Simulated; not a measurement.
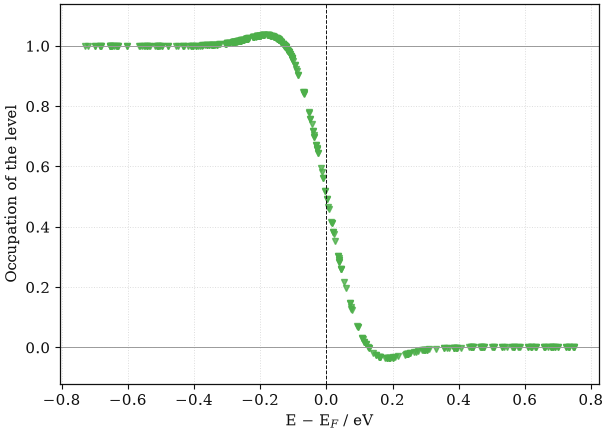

Occupations of the one-electron levels of the k mesh against their energy, from a run on PrAg, space group Pm-3m, 2 atoms in the cell, with the program.

**Name the smearing function and its width.**

Methfessel-Paxton smearing with a width of 0.15 eV. The occupations overshoot on both sides, up to 1.035 below the Fermi level and down to −0.035 above it; for the first-order scheme these extremes (±0.035) lie 1.22 widths, here 0.18 eV, from the Fermi level.

Cost: the run behind this (2 atoms in its input) needed 8.3 min of wall time on one thread of Arm Neoverse V2. The host was shared with other jobs. The program was a development build.
